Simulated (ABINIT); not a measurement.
# Quasiparticle gap of MoSe2 (P6_3/mmc) in ABINIT, part 2 of 2

Wanted: ground state, empty states, screening and self-energy for MoSe2 (P6_3/mmc).

ABINIT 10.8.3; PBE and many-body steps on it, plane waves. Known limits of the many-body steps: not at the basis limit; no spin-orbit coupling; coarse k mesh.

So far. Step 2 (Ground state): The gap is indirect, with the least direct gap 0.48 eV higher. Step 3 (Empty states on the mesh, 3×3×1 mesh, 225 bands): On this mesh the gap is 0.893 eV.

The database entry behind the starting cell has ideal inner coordinates that were not refined, so it need not match the best structure at ambient conditions.

### 4. Screening, 3×3×1 mesh, 205 bands, screening to 130.6 eV

The RPA dielectric matrix is built and inverted for each q.

This step: RPA screening on PBE, plane waves, norm-conserving pseudopotentials.

Contents of run.abi:

```
acell 3*1.0 Angstrom
rprim 
  3.287999999975 0.000000000006 0.000000000000
  -1.643999999993 2.847491527619 0.000000000000
  0.000000000000 0.000000000000 12.900000000000
ntypat 2
znucl 42 34
natom 6
typat 1 1 2 2 2 2
xred 
  0.333333333333 0.666666666667 0.250000000000
  0.666666666667 0.333333333333 0.750000000000
  0.333333333333 0.666666666667 0.625000000000
  0.666666666667 0.333333333333 0.125000000000
  0.333333333333 0.666666666667 0.875000000000
  0.666666666667 0.333333333333 0.375000000000
pp_dirpath "pseudos"
pseudos "Mo.upf, Se.upf"
ecut 48
ngkpt 3 3 1
nshiftk 1
shiftk 0 0 0
kptopt 1
chksymbreak 0
istwfk *1
occopt 1
irdwfk 1
optdriver 3
nband 205
ecuteps 4.8
inclvkb 2
awtr 1
symchi 1
indata_prefix "in"
outdata_prefix "out"
tmpdata_prefix "tmp"
```

Started as:

```console
$ OMP_NUM_THREADS=1 mpirun -n 8 abinit run.abi > log
```

Numbers of over 12 decimals in the logs are rounded to 6 here.

What it wrote:

```text
.Version 10.8.3 of ABINIT. v10.8.2 released Aug 2026.

 Symmetries : space group P6_3/m m c (#194); Bravais hP (primitive hexag.)
[... echo of the input left out ...]
== DATASET  1 ==================================================================
-   mpi_nproc: 8, omp_nthreads: 1 (-1 if OMP is not activated)

--- !DatasetInfo
iteration_state: {dtset: 1, }
dimensions: {natom: 6, nkpt: 3, mband: 205, nsppol: 1, nspinor: 1, nspden: 1, mpw: 12966, }
cutoff_energies: {ecut:  48.0, pawecutdg:  -1.0, }
electrons: {nelect:   1.24000000E+02, charge:   0.00000000E+00, occopt:   1.00000000E+00, tsmear:   1.00000000E-02, }

 SCREENING: Calculation of the susceptibility and dielectric matrices

 Based on a program developped by R.W. Godby, V. Olevano, G. Onida, and L. Reining.
 Incorporated in ABINIT by V. Olevano, G.-M. Rignanese, and M. Torrent.
.Using double precision arithmetic ; gwpc =  8

[... cell and pseudopotentials left out ...]
--------------------------------------------------------------------------------

 ==== K-mesh for the wavefunctions ====
 Number of points in the irreducible wedge :     3
[... list of points left out ...]
 Together with 24 symmetry operations and time-reversal symmetry
 yields     9 points in the full Brillouin Zone.

 ==== Q-mesh for the screening function ====
 Number of points in the irreducible wedge :     3
[... list of points left out ...]
 Together with 24 symmetry operations and time-reversal symmetry
 yields     9 points in the full Brillouin Zone.

 setmesh: FFT mesh size selected  =    24x   24x  108
          total number of points  =        62208

 vcoul_init : cutoff-mode = AUXILIARY_FUNCTION
 q-points for optical limit:   1
     1)      0.000010    0.000020    0.000030

- screening: taking advantage of time-reversal symmetry
- Maximum band index for partially occupied states nbvw = 62
- Remaining bands to be divided among processors   nbcw = 143
- Number of bands treated by each node ~17

 Number of electrons calculated from density =  124.0000; Expected =  124.0000
 average of density, n =  0.152139
 r_s =    1.1620
 omega_plasma =   37.6250 [eV]

 calculating chi0 at frequencies [eV] :
  1    0.000000E+00    0.000000E+00
  2    0.000000E+00    3.762497E+01

--------------------------------------------------------------------------------
  q-point number  1        q = ( 0.000000, 0.000000, 0.000000) [r.l.u.]
--------------------------------------------------------------------------------
[... chi0 elements left out ...]
 For q-point:  0.000010 0.000020 0.000030
  dielectric constant =  18.6180
  dielectric constant without local fields =  21.0224

  Average fulfillment of the sum rule on Im[epsilon] for q-point    1 :     41.43  [%]
[... wings left out ...]
  q-point number  2        q = ( 0.333333, 0.000000, 0.000000) [r.l.u.]
--------------------------------------------------------------------------------
[... chi0 elements left out ...]
  Average fulfillment of the sum rule on Im[epsilon] for q-point    2 :     39.59  [%]

 [... 1 further q-points ...]
```

Wall time 68 s (8 MPI ranks of Arm Neoverse V1, shared host); peak memory 3.6 GiB.

This step gave:

```
ε∞ with local fields, on this mesh, along the program's q direction : 18.62
the same without local fields                                       : 21.02
plasma frequency                                                    : 37.62 eV
plane waves in the screening matrix                                 : 379
```

Local fields lower ε∞ by 11 %. On a Γ-centred mesh this coarse the value itself is usually too large, while a short band sum pulls it down.

### 5. Self-energy, 3×3×1 mesh, 205 bands, screening to 130.6 eV

The self-energy is evaluated for the states that the input lists, and the levels follow from it, in one-shot runs by the linearised quasiparticle equation.

This step: G0W0 on PBE, plane waves, norm-conserving pseudopotentials.

run.abi, as its differences from that of step 4:

```diff
@@ -27,8 +27,17 @@
 irdwfk 1
-optdriver 3
+optdriver 4
 nband 205
+gwcalctyp 0
+ecutsigx 48
+symsigma 1
+nkptgw 2
+kptgw 
+  0.0000000000 0.0000000000 0.0000000000
+  0.3333333333 0.3333333333 0.0000000000
+bdgw 
+  61 64
+  61 64
 ecuteps 4.8
-inclvkb 2
-awtr 1
-symchi 1
+irdscr 1
+ppmodel 1
 indata_prefix "in"
```

What it wrote:

```text
.Version 10.8.3 of ABINIT. v10.8.2 released Aug 2026.

 Symmetries : space group P6_3/m m c (#194); Bravais hP (primitive hexag.)
[... echo of the input left out ...]
== DATASET  1 ==================================================================
-   mpi_nproc: 8, omp_nthreads: 1 (-1 if OMP is not activated)

--- !DatasetInfo
iteration_state: {dtset: 1, }
dimensions: {natom: 6, nkpt: 3, mband: 205, nsppol: 1, nspinor: 1, nspden: 1, mpw: 12966, }
cutoff_energies: {ecut:  48.0, pawecutdg:  -1.0, }
electrons: {nelect:   1.24000000E+02, charge:   0.00000000E+00, occopt:   1.00000000E+00, tsmear:   1.00000000E-02, }

 SIGMA: Calculation of the GW corrections

 Based on a program developped by R.W. Godby, V. Olevano, G. Onida, and L. Reining.
 Incorporated in ABINIT by V. Olevano, G.-M. Rignanese, and M. Torrent.
.Using double precision arithmetic ; gwpc =  8

[... cell and pseudopotentials left out ...]
--------------------------------------------------------------------------------

 ==== K-mesh for the wavefunctions ====
 Number of points in the irreducible wedge :     3
[... list of points left out ...]
 Together with 24 symmetry operations and time-reversal symmetry
 yields     9 points in the full Brillouin Zone.

 ==== Q-mesh for screening function ====
 Number of points in the irreducible wedge :     3
[... list of points left out ...]
 Together with 24 symmetry operations and time-reversal symmetry
 yields     9 points in the full Brillouin Zone.

 vcoul_init : cutoff-mode = AUXILIARY_FUNCTION
 q-points for optical limit:   1
     1)      0.000010    0.000020    0.000030
 setmesh: FFT mesh size selected  =    36x   36x  160
          total number of points  =       207360

 Number of electrons calculated from density =  124.0000; Expected =  124.0000
 average of density, n =  0.152139
 r_s =    1.1620
 omega_plasma =   37.6250 [eV]

 === KS Band Gaps ===
  >>>> For spin  1
   Minimum direct gap =   1.3759 [eV], located at k-point      :   0.3333  0.3333  0.0000
   Fundamental gap    =   0.8933 [eV], Top of valence bands at :   0.0000  0.0000  0.0000
                                       Bottom of conduction at :   0.3333  0.3333  0.0000
 SIGMA fundamental parameters:
 PLASMON POLE MODEL  1
 number of plane-waves for SigmaX                12965
 number of plane-waves for SigmaC and W            379
 number of plane-waves for wavefunctions         12965
 number of bands                                   205
 number of independent spin polarizations            1
 number of spinorial components                      1
 number of k-points in IBZ                           3
 number of q-points in IBZ                           3
 number of symmetry operations                      24
 number of k-points in BZ                            9
 number of q-points in BZ                            9
 number of frequencies for dSigma/dE                 9
 frequency step for dSigma/dE [eV]                0.25
 number of omega for Sigma on real axis              0
 max omega for Sigma on real axis  [eV]           0.00
 zcut for avoiding poles [eV]                     0.10

 EPSILON^-1 parameters (SCR file):
 dimension of the eps^-1 matrix on file            379
 dimension of the eps^-1 matrix used               379
 number of plane-waves for wavefunctions         12965
 number of bands                                   205
 number of q-points in IBZ                           3
 number of frequencies                               2
 number of real frequencies                          1
 number of imag frequencies                          1

 matrix elements of self-energy operator (all in [eV])

 Perturbative Calculation

--- !SelfEnergy_ee
iteration_state: {dtset: 1, }
kpoint     : [   0.000,    0.000,    0.000, ]
spin       : 1
KS_gap     :    2.414
QP_gap     :    2.872
Delta_QP_KS:    0.457
data: !SigmaeeData |
     Band     E0 <VxcDFT>   SigX SigC(E0)      Z dSigC/dE  Sig(E)    E-E0       E
       61   8.363 -14.845 -17.268   2.204   0.800  -0.250 -15.020  -0.175   8.188
       62   9.239 -16.940 -17.760   1.115   0.785  -0.274 -16.709   0.231   9.470
       63  11.653 -16.438 -11.846  -3.726   0.794  -0.260 -15.750   0.688  12.341
       64  11.653 -16.438 -11.846  -3.726   0.794  -0.260 -15.750   0.688  12.341

--- !SelfEnergy_ee
iteration_state: {dtset: 1, }
kpoint     : [   0.333,    0.333,    0.000, ]
spin       : 1
KS_gap     :    1.376
QP_gap     :    1.948
Delta_QP_KS:    0.572
data: !SigmaeeData |
     Band     E0 <VxcDFT>   SigX SigC(E0)      Z dSigC/dE  Sig(E)    E-E0       E
       61   8.583 -16.294 -17.494   1.414   0.784  -0.275 -16.126   0.168   8.751
       62   8.756 -16.800 -17.932   1.413   0.783  -0.276 -16.580   0.220   8.976
       63  10.132 -17.558 -12.754  -3.787   0.778  -0.285 -16.766   0.792  10.924
       64  10.132 -17.558 -12.754  -3.787   0.778  -0.285 -16.766   0.792  10.924

== END DATASET(S) ==============================================================
================================================================================

 -outvars: echo values of variables after computation  --------
           etotal      0.0000000000E+00
            nband         205
             nkpt           3
          spgroup         194
 [... the other variables as echoed above ...]

 Calculation completed.
```

Wall time 13 s (8 MPI ranks); peak memory 2 GiB; 1.7 min of CPU time.

Numbers from this step:

| Property | Result |
| --- | --- |
| G0W0 gap on the points computed | 1.454 eV |
| starting gap on the mesh | 0.8933 eV |
| k of the valence top | 0, 0, 0 |
| k of the conduction bottom | 0.3333, 0.3333, 0 |
| Z at the valence top | 0.785 |
| Z at the conduction bottom | 0.778 |
| least direct G0W0 gap on the computed points | 1.948 eV |

The gap on the mesh goes from 0.89 eV to 1.45 eV, a correction of +0.56 eV.

Limits: finite bands, cutoff and mesh; no spin-orbit coupling; coarse k mesh. v1 is the top filled band, c1 the lowest empty one. The levels before and after the correction (eV, zero at the valence-band top of each column):

```csv
,conduction bottom,valence top
Kohn-Sham,0.89,0.00
G0W0,1.45,0.00
```

```csv
,level,energy (eV)
Kohn-Sham,Γ v2,-0.875
Kohn-Sham,Γ v1,0.000
Kohn-Sham,Γ c1-c2,2.414
Kohn-Sham,(0.333 0.333 0) v2,-0.656
Kohn-Sham,(0.333 0.333 0) v1,-0.482
Kohn-Sham,(0.333 0.333 0) c1-c2,0.893
G0W0,Γ v2,-1.282
G0W0,Γ v1,0.000
G0W0,Γ c1-c2,2.871
G0W0,(0.333 0.333 0) v2,-0.719
G0W0,(0.333 0.333 0) v1,-0.494
G0W0,(0.333 0.333 0) c1-c2,1.454
```

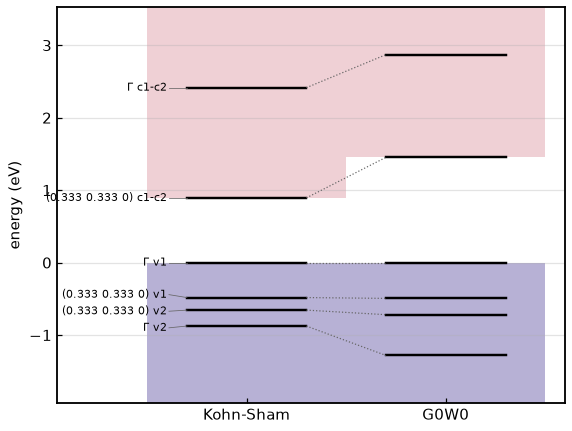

Levels before and after the correction. Shaded: valence and conduction bands.

### 6. Where the time went

Times are wall times on the hardware named with each run, good to a factor of about two.

```csv
step,time,share,memory (GiB)
ground state,2.1 min,40 %,1.2
empty states on the mesh,1.7 min,34 %,0.4
screening,68 s,22 %,3.6
self-energy,13 s,4 %,2
```

### 7. Outcome

```
PBE gap              : 0.89 eV, indirect
G0W0 gap on the mesh : 1.45 eV
GW settings          : 3×3×1 mesh, 205 bands, screening to 130.6 eV, Godby-Needs plasmon pole
known limits         : not at the basis limit; no spin-orbit coupling; coarse k mesh
```

**Reading.** G0W0 moves the gap on the mesh from 0.89 eV to 1.45 eV (+0.56 eV), with Z of 0.79 and 0.78 at the edges. Local fields lower the RPA ε∞ on this mesh from 21.02 to 18.62; a Γ-centred mesh this coarse tends to raise both, most where the direct gap is narrow, while a short band sum lowers them. Only 2 of the mesh's irreducible points were corrected, so a valley elsewhere could overtake. Bands and cutoff are finite, so the gap is not at the basis limit. The miss can reach some tenths of an eV and take either sign; the mesh is an error of its own. In the G0W0 run levels were corrected at 2 k points alone, so a gap called «on the mesh» is the least over those, and an edge elsewhere would be missed. The 3×3×1 mesh is coarse for this cell, which bears on the long-range parts of exchange and screening. The many-body steps are scalar-relativistic: spin-orbit coupling is not in them.

[Paths, hosts, dates, memory and timing lines, banners, echoed tables and standing remarks are left out of the program output.]

[Logs are printed without paths, hosts, clocks, repeated set-up lines and the standing remarks that a program may print on its own settings, such as how far it seeks lower states.]

[Runs of the session that timed out or met a known fault of the program may be left out.]

[Hosts, paths, dates, database ids (printed as entryN), source tags and the programs' standing remarks are cut or masked in the printed files.]

[G0W0 gaps are taken among the corrected bands and points alone; a level outside them can change the order at an edge.]

[Where the unnamed code stands beside ABINIT at settings called matched, ABINIT's density can come from a denser mesh and the files from another edition; pairs whose starting gaps differed by over 0.03 eV were left out, so agreement reads better than it is.]
